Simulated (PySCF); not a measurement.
# CHP (methylidynephosphane): B3LYP/STO-6G

Aim: the energy change on altering one bond length of CHP (methylidynephosphane) at B3LYP/STO-6G, from 2 runs. The job is set up through a Python script.

The results are computed with PySCF 2.14.0.

12 further runs of the same task are left out: 1 that didn't finish, 11 set aside as unsound or not needed.

## (1) The structure to begin with

The species is CHP (3 atoms), meant as a singlet with charge 0. As SMILES, `C#P`. Geometry: relaxed at GFN2-xTB.

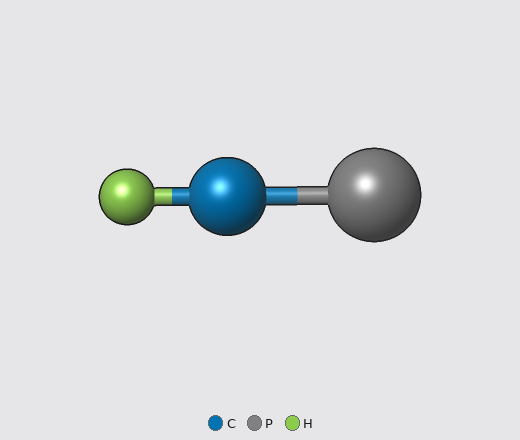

The structure, seen from a chosen angle (carbon blue, phosphorus grey, hydrogen green).

## (2) The energy at B3LYP/STO-6G

input.py reads:

```python
from pyscf import gto, dft

mol = gto.M(
    atom=[
    ('C', (-0.137100, 0.059840, -0.066440)),
    ('P', (1.149220, -0.512680, 0.574210)),
    ('H', (-1.012120, 0.452840, -0.507770)),
],
    verbose=4,
    basis='sto-6g',
    max_memory=1860,
    spin=0,
)

mf = dft.RKS(mol, xc='b3lyp')
mf.conv_tol = 1e-10
mf.grids.level = 5
mf.kernel()
if not mf.converged:
    mf = mf.newton().run(mf.mo_coeff, mf.mo_occ)

etot = mf.e_tot
print(f'total energy: {etot:.8f} hartree')
```

Command:

```
$ OMP_NUM_THREADS=1 python input.py
```

Output:

```text
PySCF version 2.14.0

[INPUT] num. atoms = 3
[INPUT] num. electrons = 22
[INPUT] charge = 0
[INPUT] spin (= nelec alpha-beta = 2S) = 0
[INPUT] symmetry False subgroup None
[INPUT] Mole.unit = angstrom
[INPUT] Symbol           X                Y                Z      unit          X                Y                Z       unit  Magmom
[INPUT]  1 C     -0.137100000000   0.059840000000  -0.066440000000 AA   -0.259081451678   0.113081211294  -0.125553403716 Bohr   0.0
[INPUT]  2 P      1.149220000000  -0.512680000000   0.574210000000 AA    2.171711056873  -0.968824789542   1.085099637987 Bohr   0.0
[INPUT]  3 H     -1.012120000000   0.452840000000  -0.507770000000 AA   -1.912629605195   0.855743578248  -0.959546234270 Bohr   0.0

nuclear repulsion = 36.8451916548762
number of shells = 9
number of NR pGTOs = 90
number of NR cGTOs = 15
basis = sto-6g
ecp = {}

******** <class 'pyscf.dft.rks.RKS'> ********
method = RKS
initial guess = minao
damping factor = 0
level_shift factor = 0
DIIS = <class 'pyscf.scf.diis.CDIIS'>
diis_start_cycle = 1
diis_space = 8
diis_damp = 0
SCF conv_tol = 1e-10
SCF conv_tol_grad = None
SCF max_cycles = 50
direct_scf = True
direct_scf_tol = 1e-13
XC library pyscf.dft.libxc version 7.0.0
    S. Lehtola, C. Steigemann, M. J.T. Oliveira, and M. A.L. Marques.,  SoftwareX 7, 1–5 (2018)
XC functionals = b3lyp
    P. J. Stephens, F. J. Devlin, C. F. Chabalowski, and M. J. Frisch.,  J. Phys. Chem. 98, 11623 (1994)
radial grids:
    Treutler-Ahlrichs [JCP 102, 346 (1995); DOI:10.1063/1.469408] (M4) radial grids

becke partition: Becke, JCP 88, 2547 (1988); DOI:10.1063/1.454033
pruning grids: <function nwchem_prune>
grids dens level: 5
symmetrized grids: False
atomic radii adjust function: <function treutler_atomic_radii_adjust>
small_rho_cutoff = 0
Set gradient conv threshold to 1e-05
Initial guess from minao.
tot grids = 110112
init E= -378.635435623736
  HOMO = -0.247648933016115  LUMO = -0.00411787720751845  gap/eV = 6.62682
cycle= 1 E= -378.641787511865  delta_E= -0.00635  |g|= 0.26  |ddm|= 2.58
  HOMO = -0.155136052777761  LUMO = 0.146571861687408  gap/eV = 8.20989
cycle= 2 E= -378.465095006167  delta_E= 0.177  |g|= 0.778  |ddm|= 1.15
  HOMO = -0.167581573522371  LUMO = 0.115900871405605  gap/eV = 7.71395
cycle= 3 E= -378.660695828171  delta_E= -0.196  |g|= 0.058  |ddm|= 0.959
  HOMO = -0.17204250055293  LUMO = 0.11160769012552  gap/eV = 7.71851
cycle= 4 E= -378.661816943012  delta_E= -0.00112  |g|= 0.0066  |ddm|= 0.0656
  HOMO = -0.172077464122134  LUMO = 0.111880093684038  gap/eV = 7.72688
cycle= 5 E= -378.661830351405  delta_E= -1.34e-05  |g|= 0.000304  |ddm|= 0.0074
  HOMO = -0.172115997827759  LUMO = 0.111862199064713  gap/eV = 7.72744
cycle= 6 E= -378.661830381296  delta_E= -2.99e-08  |g|= 1.41e-05  |ddm|= 0.000339
  HOMO = -0.1721162130714  LUMO = 0.111862234851731  gap/eV = 7.72745
cycle= 7 E= -378.661830381364  delta_E= -6.76e-11  |g|= 2.08e-06  |ddm|= 1.96e-05
  HOMO = -0.172116405891957  LUMO = 0.111862051768024  gap/eV = 7.72745
Extra cycle  E= -378.661830381349  delta_E= 1.43e-11  |g|= 7.17e-06  |ddm|= 1.02e-05
converged SCF energy = -378.661830381349
total energy: -378.66183038 hartree
```

Run time: 2.1 s. Hardware: 1 thread of Arm Neoverse V1, shared host; peak memory 0.17 GiB.

## (3) The distorted shape

input.py reads:

```python
from pyscf import gto, dft

mol = gto.M(
    atom='''
C      0.071698    -0.035483     0.041281
P      2.502491    -1.117389     1.251934
H     -1.912630     0.855744    -0.959546
''',
    verbose=3,
    basis='sto-6g',
    max_memory=1860,
    unit='bohr',
)

calc0 = dft.RKS(mol, xc='b3lyp')
calc0.conv_tol = 1e-10
calc0.grids.level = 5
calc0.kernel()
if not calc0.converged:
    calc0 = calc0.newton().run(calc0.mo_coeff, calc0.mo_occ)

e_final = calc0.e_tot
print('Final energy', e_final)
```

Command:

```
$ OMP_NUM_THREADS=1 python input.py
```

Output:

```text
converged SCF energy = -378.643462891905
Final energy -378.6434628919045
```

Run time: 2 s. Hardware: 1 thread of Arm Neoverse V1, shared host; peak memory 0.17 GiB.

## (4) Summary of results

Level: B3LYP/STO-6G.

```
                                                         quantity          value
                                        first shape: total energy  -378.66183 Eh
                                       first shape: dipole moment         0.10 D
                                         first shape: HOMO energy       -4.68 eV
                                         first shape: LUMO energy        3.04 eV
                                       first shape: HOMO–LUMO gap        7.73 eV
                                    distorted shape: total energy  -378.64346 Eh
                                   distorted shape: dipole moment         0.03 D
                                     distorted shape: HOMO energy       -4.62 eV
                                     distorted shape: LUMO energy        3.15 eV
                                   distorted shape: HOMO–LUMO gap        7.77 eV
energy change with the C1–H3 bond stretched from 1.056 to 1.267 Å       0.500 eV
```

In words: With the C1–H3 bond stretched from 1.056 to 1.267 Å the energy rises by 0.50 eV (11.5 kcal/mol). The first shape isn't relaxed at this level, so the change isn't measured from a minimum. The minimal basis adds a large error of its own. Mulliken charges (first shape) run from -0.38 on C1 to +0.30 on P2. Mulliken charges (distorted shape) run from -0.35 on C1 to +0.29 on P2.
